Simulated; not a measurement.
# FeP: which moments are parallel?

FeP in the orthorhombic space group Pna2₁. Collinear spins, r²SCAN. Arrows show the moments; their direction in space is only a way to draw them. Other atoms are drawn small. Thin lines mark a cell that repeats in the calculation.

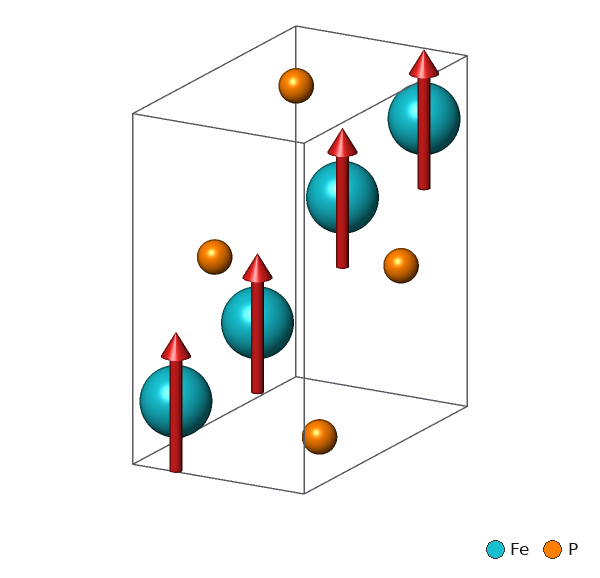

The Fe atoms carry 0.60 μB each, as the program attributes them to the atoms. All Fe moments point the same way: the order is ferromagnetic. Whether this order is the lowest in energy takes runs of other orders to tell.

Cost of the run (SCF, r2SCAN, spin-polarised, FeP, 8 atoms, k-mesh 10×8×14, cutoff 500 eV): 7.7 min of wall time on 4 threads of Arm Neoverse V1, shared host.
